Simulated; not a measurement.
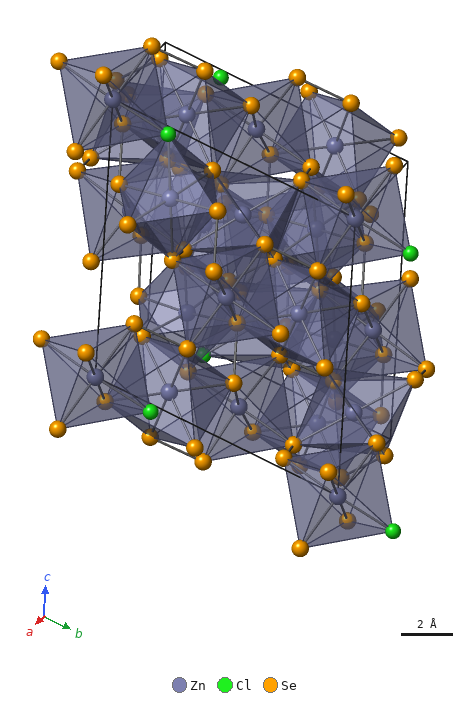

Fig. 1: The structure as given in the input (polyhedral view of the cell of the calculation, seen slightly off an axis; polyhedra are completed across the faces of the cell). An atom can appear more than once, as a periodic image.

**Run report: Zn$_{16}$Se$_{31}$Cl (charge +1), single-point calculation (part 1 of 2)**

The run: single-point calculation of Zn$_{16}$Se$_{31}$Cl (defect cell, 48 atoms in the cell, total charge +1). Method and program: DFT PBE, scalar-relativistic, plane waves, PAW, spin-polarised.

The structure derives from a Materials Project entry.

### Input file
```yaml
crystal:
  lattice:
    - [-6.374129, 6.374129, 6.374129]
    - [6.374129, -6.374129, 6.374129]
    - [6.374129, 6.374129, -6.374129]
  atoms:
    - { symbol: Zn, position: [0.7467715413, 0.2498390074, -0.0001807184] }
    - { symbol: Zn, position: [0.2499694916, 0.7529651588, 0.0017932453] }
    - { symbol: Zn, position: [0.2478684697, 0.2479608806, 0.5011008225] }
    - { symbol: Zn, position: [0.7469483055, 0.7487663194, 0.4967258381] }
    - { symbol: Zn, position: [0.7513832109, -0.0058026387, 0.2469009953] }
    - { symbol: Zn, position: [0.243911669, 0.498399877, 0.2530768277], spin: 0.2 }
    - { symbol: Zn, position: [0.2647222929, 0.0129364519, 0.7662474364] }
    - { symbol: Zn, position: [0.7478602471, 0.499477534, 0.7466149394] }
    - { symbol: Zn, position: [0.5013981976, 0.252881579, 0.2367419992] }
    - { symbol: Zn, position: [0.0068726086, 0.752476546, 0.2546941992] }
    - { symbol: Zn, position: [-0.0052112446, 0.2542901449, 0.7502143141], spin: 0.2 }
    - { symbol: Zn, position: [0.4985906702, 0.7469206025, 0.7506960677] }
    - { symbol: Zn, position: [-0.0079344626, -0.0012335461, -0.0038790551], spin: 0.2 }
    - { symbol: Zn, position: [0.49852597, 0.4836168036, -0.0032094076] }
    - { symbol: Zn, position: [0.5044257884, 0.0026822157, 0.4972036802] }
    - { symbol: Zn, position: [0.001725932, 0.5042988584, 0.5030384422] }
    - { symbol: Cl, position: [0.0987040253, 0.249646059, 0.0002608455], spin: 0.2 }
    - { symbol: Se, position: [0.6371445584, 0.738783906, -0.0022944019] }
    - { symbol: Se, position: [0.6392052525, 0.2521371662, 0.491005817] }
    - { symbol: Se, position: [0.1482114184, 0.7590543156, 0.510847444] }
    - { symbol: Se, position: [0.2453723184, 0.0048237067, 0.137619917] }
    - { symbol: Se, position: [0.7656513898, 0.509121377, 0.1473468307] }
    - { symbol: Se, position: [0.7505728484, -0.0020664436, 0.6411736752] }
    - { symbol: Se, position: [0.2485623444, 0.4964740305, 0.6417760458] }
    - { symbol: Se, position: [0.0025244258, 0.1433162839, 0.25197237] }
    - { symbol: Se, position: [0.4904081578, 0.6326768725, 0.2449528739] }
    - { symbol: Se, position: [0.5065136522, 0.1382665722, 0.740654207] }
    - { symbol: Se, position: [0.0021099817, 0.6453888083, 0.7534488018] }
    - { symbol: Se, position: [0.6180830551, 0.1022948504, 0.1115496957] }
    - { symbol: Se, position: [0.1093181075, 0.6084373026, 0.1065142319] }
    - { symbol: Se, position: [0.1075654781, 0.1121787328, 0.6170484677] }
    - { symbol: Se, position: [0.6067234197, 0.6080852601, 0.6045193604] }
    - { symbol: Se, position: [0.3884303759, 0.2498781391, -0.0001347336], spin: 0.2 }
    - { symbol: Se, position: [0.8569957855, 0.7470975019, -0.002327472] }
    - { symbol: Se, position: [0.8588355596, 0.2522220189, 0.4985633711] }
    - { symbol: Se, position: [0.3600394514, 0.7509688075, 0.5031429989] }
    - { symbol: Se, position: [0.2476494206, -7.7261e-05, 0.3553972902] }
    - { symbol: Se, position: [0.7562816598, 0.5060446194, 0.360598452] }
    - { symbol: Se, position: [0.742657408, -0.0048329566, 0.8556558412] }
    - { symbol: Se, position: [0.2501790479, 0.4967065943, 0.8606259359] }
    - { symbol: Se, position: [-0.0025406223, 0.3606040927, 0.2547817532] }
    - { symbol: Se, position: [0.4976394645, 0.8553694199, 0.2498404403] }
    - { symbol: Se, position: [0.5002033452, 0.3545729736, 0.7437436069] }
    - { symbol: Se, position: [0.0034244989, 0.8639081719, 0.7530251833] }
    - { symbol: Se, position: [0.3894321143, 0.389161158, 0.3860455926] }
    - { symbol: Se, position: [0.8921741609, 0.8944002845, 0.3942740476] }
    - { symbol: Se, position: [0.8869604275, 0.3940805871, 0.8892267755] }
    - { symbol: Se, position: [0.3955256421, 0.8890120313, 0.8952267777] }
magnetization:
  spin_polarized: true
total_charge: 1
basis:
  ecutwfc: 420
  fft_grid_basis: typed
kpoints:
  mp_grid: { grid: [1, 1, 1] }
hamiltonian:
  xc: pbe
  pseudopotentials: { kind: paw }
scf:
  occupations: { method: gaussian, width: 0.05 }
output:
  forces: true
  stress: false
  eigenvalues: true
  bader: true
  write_density: true
  volumetric_format: npy
  populations: true
```

Hardware: 8 threads of Arm Neoverse V1, 24 GiB of memory available, shared host.

Command:
```bash
dft run input.yaml --threads 8 --pin off --max-ram 16384MiB --backend cpu --events-out ev --progress --plain --runs-dir out
```

### Output
```
Engine: dft, aarch64-unknown-linux-gnu
Pseudopotentials: kind: paw
Pseudopotential: Zn, paw, valence charge 12, recommended cutoff 420 eV (normal), Zn.paw
Pseudopotential: Cl, paw, valence charge 7, recommended cutoff 420 eV (normal), Cl.paw
Pseudopotential: Se, paw, valence charge 16, recommended cutoff 420 eV (normal), Se.paw
Functional definition: PBE
  parameter kappa = 0.804
  parameter beta = 0.06672455060314922
  exchange = pbe_x(kappa = kappa, mu = beta*pi^2/3)
  correlation = pbe_c(beta = beta)
Crystal: 48 atoms, lattice volume = 1035.911 Å³
Basis set: ecut = 420 eV, 20209 PW (Γ), exchange–correlation on 150×150×150 points (8 copies of the dense FFT grid, shifted against one another)
Bands: 417, of which v1, the nominal top of the filled ones, is band 347 counted from 1 (346 counted from 0)
Symmetry: 1 space group operations
Space group: P1 (ITA 1), of the structure as read, at distance tolerance 1.0e-4 Å
Magnetic group: BNS 1.1 (UNI 1), of the structure as read, at distance tolerance 1.0e-4 Å
k-points: 1
Non-local potential: Zn, projectors of the file, l = 0: 2, l = 1: 2, l = 2: 3, l = 3: 1
Non-local potential: Cl, projectors of the file, l = 0: 2, l = 1: 2, l = 2: 2
Non-local potential: Se, projectors of the file, l = 0: 2, l = 1: 2, l = 2: 3, l = 3: 1
PAW form: soft (Blöchl's): semilocal exchange-correlation on the pseudo side does not see the compensation charge
PAW one-centre angular grid: Zn, 590 points (default); XC on 64 Gauss nodes
PAW one-centre angular grid: Cl, 110 points (default); XC on 64 Gauss nodes
PAW one-centre angular grid: Se, 590 points (default); XC on 64 Gauss nodes
Initial density: superposition of atomic densities (chi_scale 0.1, normalization cell, long waves kept (reshape's long-wave potential 0.27 eV rms))
Starting moments: Σ|m| = 1 μB on 5 of 48 sites
Initial wavefunctions: pseudopotential atomic-orbital guess
Functional: x = pbe(κ = 0.804, μ = 0.2195149727645171), c = pbe(β = 0.06672455060314922)
SCF iter   1: F=—  HF=-223755.674763 eV  |F-HF|=—  |Δ(HF+E_count)|=         —  Δρ=2.64e-2 (↑2.50e-2 ↓2.64e-2)  dr2=4.15e1  dr2_m=2.92e-1  M=0.006 μB ∫|m|=0.143 μB  β_m=0.30  ethr=3.10e-3  ⟨swp⟩=6.0  Hψ=3178  notcnv=0  defer=4
preconditioner: auto → Resta (q_TF=auto, 2.552 Å⁻¹)  ε∞=5.2  [insulator: Δε(μ)=0.198 eV  Ē_g=10.986 eV  σ=0.050 eV  W_gap=0.99  n_scr=320 (ndim 8)  ℏωp=22.6 eV  f_vac=0.001  D(μ)=0.69/eV (n_scr^D=0)  ε∞_Penn≈5.2]
spin=Collinear: Resta preconditioning applied to the charge; magnetization (m = ρ↑ − ρ↓) channel mixes plain (no charge-response kernel on spin).
SCF iter   2: F=—  HF=-223751.443636 eV  |F-HF|=—  |Δ(HF+E_count)|=    4.23e0  Δρ=1.48e-2 (↑1.36e-2 ↓1.48e-2)  dr2=7.07e0  dr2_m=1.47e-1  M=0.087 μB ∫|m|=0.112 μB  β_m=0.30  ethr=3.10e-3  ⟨swp⟩=2.0  Hψ=1371  notcnv=0  defer=112
preconditioner: auto → Kerker (q_TF=auto, 2.552 Å⁻¹)  [metal: Δε(μ)=0.003 eV  Ē_g=10.762 eV  σ=0.050 eV  W_gap=0.04  n_scr=320 (ndim 8)  ℏωp=22.6 eV  f_vac=0.001  D(μ)=45.07/eV (n_scr^D=380)]
spin=Collinear: Kerker preconditioning applied to the charge; magnetization (m = ρ↑ − ρ↓) channel mixes plain (no charge-response kernel on spin).
SCF iter   3: F=—  HF=-223750.405364 eV  |F-HF|=—  |Δ(HF+E_count)|=    1.04e0  Δρ=1.03e-2 (↑9.58e-3 ↓1.03e-2)  dr2=3.79e0  dr2_m=7.37e-2  M=0.077 μB ∫|m|=0.099 μB  β_m=0.30  ethr=1.02e-3  ⟨swp⟩=2.0  Hψ=986  notcnv=0  defer=112
SCF iter   4: F=—  HF=-223749.315665 eV  |F-HF|=—  |Δ(HF+E_count)|=    1.09e0  Δρ=3.28e-3 (↑3.28e-3 ↓2.77e-3)  dr2=2.92e-1  dr2_m=3.70e-2  M=0.071 μB ∫|m|=0.089 μB  β_m=0.30  ethr=5.46e-4  ⟨swp⟩=3.0  Hψ=1154  notcnv=0  defer=112
SCF iter   5: F=—  HF=-223749.314889 eV  |F-HF|=—  |Δ(HF+E_count)|=   7.76e-4  Δρ=2.06e-3 (↑2.06e-3 ↓1.80e-3)  dr2=1.27e-1  dr2_m=1.87e-2  M=0.065 μB ∫|m|=0.080 μB  β_m=0.30  ethr=4.21e-5  ⟨swp⟩=2.0  Hψ=1372  notcnv=0  defer=112
SCF iter   6: F=—  HF=-223749.318017 eV  |F-HF|=—  |Δ(HF+E_count)|=   3.13e-3  Δρ=1.33e-3 (↑1.33e-3 ↓1.20e-3)  dr2=4.28e-2  dr2_m=9.43e-3  M=0.061 μB ∫|m|=0.074 μB  β_m=0.30  ethr=1.83e-5  ⟨swp⟩=2.0  Hψ=1136  notcnv=0  defer=112
SCF iter   7: F=—  HF=-223749.311375 eV  |F-HF|=—  |Δ(HF+E_count)|=   6.64e-3  Δρ=9.65e-4 (↑8.41e-4 ↓9.65e-4)  dr2=1.89e-2  dr2_m=4.75e-3  M=0.061 μB ∫|m|=0.072 μB  β_m=0.30  ethr=6.17e-6  ⟨swp⟩=2.0  Hψ=1118  notcnv=0  defer=112
Mixer restart at iter 7: flushing history
spin-set hold released at iteration 7 (site moments contracting): the magnetisation degrees of freedom join the quasi-Newton model from the next iteration; the mixer history was flushed
SCF iter   8: F=—  HF=-223749.313262 eV  |F-HF|=—  |Δ(HF+E_count)|=   1.89e-3  Δρ=7.70e-4 (↑6.34e-4 ↓7.70e-4)  dr2=1.46e-2  dr2_m=2.41e-3  M=0.057 μB ∫|m|=0.067 μB  β_m=0.65  ethr=2.73e-6  ⟨swp⟩=1.0  Hψ=722  notcnv=0  defer=112
SCF iter   9: F=—  HF=-223749.315099 eV  |F-HF|=—  |Δ(HF+E_count)|=   1.84e-3  Δρ=1.80e-4 (↑1.78e-4 ↓1.80e-4)  dr2=3.31e-3  dr2_m=2.61e-6  M=0.042 μB ∫|m|=0.049 μB  β_m=0.55  ethr=2.11e-6  ⟨swp⟩=2.0  Hψ=1092  notcnv=0  defer=112
SCF iter  10: F=—  HF=-223749.314226 eV  |F-HF|=—  |Δ(HF+E_count)|=   8.73e-4  Δρ=9.02e-5 (↑9.02e-5 ↓8.89e-5)  dr2=2.02e-3  dr2_m=1.32e-5  M=0.039 μB ∫|m|=0.045 μB  β_m=0.77  ethr=4.78e-7  ⟨swp⟩=2.0  Hψ=1040  notcnv=0  defer=112
SCF iter  11: F=—  HF=-223749.314084 eV  |F-HF|=—  |Δ(HF+E_count)|=   1.42e-4  Δρ=4.96e-5 (↑4.96e-5 ↓4.69e-5)  dr2=5.24e-4  dr2_m=3.19e-7  M=0.029 μB ∫|m|=0.033 μB  β_m=0.89  ethr=2.92e-7  ⟨swp⟩=2.0  Hψ=1044  notcnv=0  defer=112
SCF iter  12: F=—  HF=-223749.314010 eV  |F-HF|=—  |Δ(HF+E_count)|=   7.42e-5  Δρ=2.26e-5 (↑2.08e-5 ↓2.26e-5)  dr2=5.34e-5  dr2_m=1.38e-7  M=0.019 μB ∫|m|=0.022 μB  β_m=0.74  ethr=7.55e-8  ⟨swp⟩=2.0  Hψ=1418  notcnv=0  defer=112
SCF iter  13: F=—  HF=-223749.314617 eV  |F-HF|=—  |Δ(HF+E_count)|=   6.07e-4  Δρ=1.22e-5 (↑1.22e-5 ↓1.18e-5)  dr2=1.38e-5  dr2_m=1.10e-7  M=0.016 μB ∫|m|=0.018 μB  β_m=0.83  ethr=7.69e-9  ⟨swp⟩=2.0  Hψ=1530  notcnv=0  defer=112
SCF iter  14: F=—  HF=-223749.314620 eV  |F-HF|=—  |Δ(HF+E_count)|=   3.32e-6  Δρ=9.67e-6 (↑8.43e-6 ↓9.67e-6)  dr2=4.91e-6  dr2_m=6.91e-8  M=0.013 μB ∫|m|=0.015 μB  β_m=0.84  ethr=1.99e-9  ⟨swp⟩=2.0  Hψ=1044  notcnv=0  defer=112
SCF iter  15: F=—  HF=-223749.314620 eV  |F-HF|=—  |Δ(HF+E_count)|=   3.90e-7  Δρ=7.44e-6 (↑7.44e-6 ↓6.93e-6)  dr2=2.65e-6  dr2_m=4.15e-8  M=0.011 μB ∫|m|=0.012 μB  β_m=0.71  ethr=7.08e-10  ⟨swp⟩=2.0  Hψ=1044  notcnv=0  defer=112
SCF iter  16: F=—  HF=-223749.314620 eV  |F-HF|=—  |Δ(HF+E_count)|=   5.34e-7  Δρ=2.76e-6 (↑2.76e-6 ↓2.58e-6)  dr2=8.66e-7  dr2_m=2.85e-8  M=0.009 μB ∫|m|=0.010 μB  β_m=0.85  ethr=3.83e-10  ⟨swp⟩=2.0  Hψ=1040  notcnv=0  defer=112
SCF iter  17: F=—  HF=-223749.314620 eV  |F-HF|=—  |Δ(HF+E_count)|=   1.39e-7  Δρ=1.80e-6 (↑1.80e-6 ↓1.53e-6)  dr2=1.01e-7  dr2_m=1.31e-8  M=0.006 μB ∫|m|=0.007 μB  β_m=0.74  ethr=1.25e-10  ⟨swp⟩=2.0  Hψ=1412  notcnv=0  defer=112
SCF iter  18: F=-223749.314620 eV  HF=-223749.314620 eV  |F-HF|=2.00e-8  |Δ(HF+E_count)|=   5.59e-9  Δρ=1.13e-6 (↑1.13e-6 ↓9.48e-7)  dr2=3.18e-8  dr2_m=7.58e-9  M=0.005 μB ∫|m|=0.005 μB  ethr=1.44e-11  ⟨swp⟩=11.0  Hψ=4310  notcnv=0
SCF 1 converged in 18 iterations: F = -223749.314620 eV  dr2 = 3.18e-8
  greatest PAW one-centre occupation: 1.000 electrons in one spin orbital (limit 2), on the Se atom at site 26 (counted from 0), in its partial waves of l = 2
```

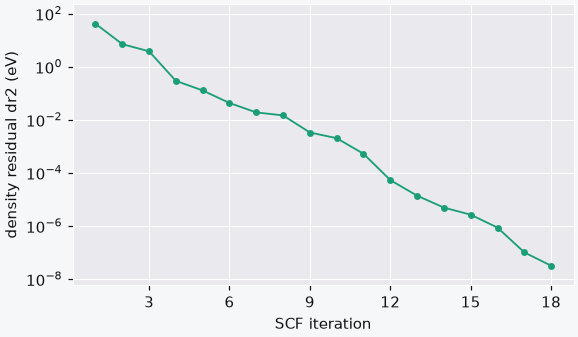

Fig. 2: Convergence of the self-consistent field: density residual dr2 against the SCF iteration. The residual falls at every step.

```
SCF converged after 18 iterations
Magnetization: 0.0046 μB (347.0023 up, 346.9977 down)
Absolute magnetization: 0.0052 μB (∫|ρ↑−ρ↓|, with the PAW one-centre terms)
Spin contamination: 0.0000 ħ² per cell (⟨S²⟩ above its minimum at these occupations)
Per-site moments (μB) at R_I (Å): [(8.950739529866602e-6, 1.103189830901626), (1.1176321234626533e-5, 1.095421271518636), (1.1154256669597106e-5, 1.0959851328245471), (1.1120063063187986e-5, 1.095469536069148), (1.189786203970488e-5, 1.069067895144366), (9.822457475188889e-6, 1.0815380004131454), (1.1179013159801847e-5, 1.0215046464517206), (1.1398386758441659e-5, 1.0907594531845672), (1.1144431076219514e-5, 1.0218032112646962), (1.1803511266557643e-5, 1.0691954102784433), (9.848396360678e-6, 1.0883958236243163), (1.14475732133266e-5, 1.0908090879022334), (9.80887753601549e-6, 1.0729509279184193), (1.1200988248612556e-5, 1.02152000732394), (1.1802837486955754e-5, 1.0692285145190048), (1.1450406732969364e-5, 1.0910995505513492), (6.612126685509692e-5, 1.0729509279184193), (8.405907328603237e-5, 0.9893076504133155), (8.424673237212549e-5, 0.9891499746446627), (8.418847277422354e-5, 0.9892442306592492), (8.56000288484709e-5, 0.9961432070164876), (8.911135563123814e-5, 0.9907068215190445), (8.767627865845677e-5, 0.9934446239373779), (9.422349882986397e-5, 0.9938848497365921), (8.773310796041861e-5, 0.9934245514141048), (8.617805237693837e-5, 0.9961517986188136), (8.955230576264646e-5, 0.9906179129267422), (9.447074781466899e-5, 0.9938360345403804), (8.947854369681575e-5, 0.9906361636461155), (8.75938860176182e-5, 0.9932594532999166), (8.57338299593281e-5, 0.9961458397744735), (9.397283422323196e-5, 0.9938663377084944), (0.00016760681659708864, 1.0215046464517206), (7.915403283047653e-5, 0.9893076504133155), (7.849998030166165e-5, 0.9891499746446627), (7.859596539173402e-5, 0.9892442306592492), (8.839834589322802e-5, 0.9961432070164876), (8.834964431960482e-5, 0.9907068215190445), (8.475484292454908e-5, 0.9934446239373779), (8.647613461616728e-5, 0.9938848497365921), (8.469988672540977e-5, 0.9934245514141048), (8.892379819940448e-5, 0.9961517986188136), (8.85493879571415e-5, 0.9906179129267422), (8.677140089769536e-5, 0.9938360345403804), (8.660885928347893e-5, 0.9938663377084944), (8.866477104698917e-5, 0.9961458397744735), (8.425773330167981e-5, 0.9932594532999166), (8.799789079887868e-5, 0.9906361636461155)]
Free energy (F): -223749.314620 eV
Harris-Foulkes:  -223749.314620 eV  (|F-HF|=2.00e-8)
Internal energy: -223749.255760 eV  (E = F + TS)
E sigma→0 (E₀):  -223749.285190 eV
Entropy (-TS):   -0.058860 eV (-1.226 meV/atom)
Fermi energy:    8.689157 eV
--- Per-component energies (eV) ---
  E_band       = -11283.337320
  E_kinetic    = 5885.662006
  E_local      = -100470.711399  (includes V_loc(G=0)·N_el)
  E_nonlocal   = -8562.044136
  E_hartree    = 47733.896290
  E_xc         = -5497.680813
  E_vxc        = -3952.391692  (∫ρ·V_xc dr)
  E_paw        = -89206.218733  (= ΣΔE_a)
  E_vpaw       = 348.378122  (= ΣTr[D̂ρ^β])
  E_aug_tail   = -0.023948  (compensation charges beyond the density's cutoff)
  E_ewald      = -73632.135026
  E_smearing   = -0.058860  (= −TS)
  E_closure    = 0.000000  (closes the sum)
  E_deformation_potential = 13.788730  (in the stress; not in F)
  Σ components = -223749.314620   (vs F -223749.314620, Δ=0.00e0)
```

Time and hardware: the run behind this (48 atoms in its input) took 85 s on 8 threads of Arm Neoverse V1. The machine was shared, so the time is rough. The program was a development build.
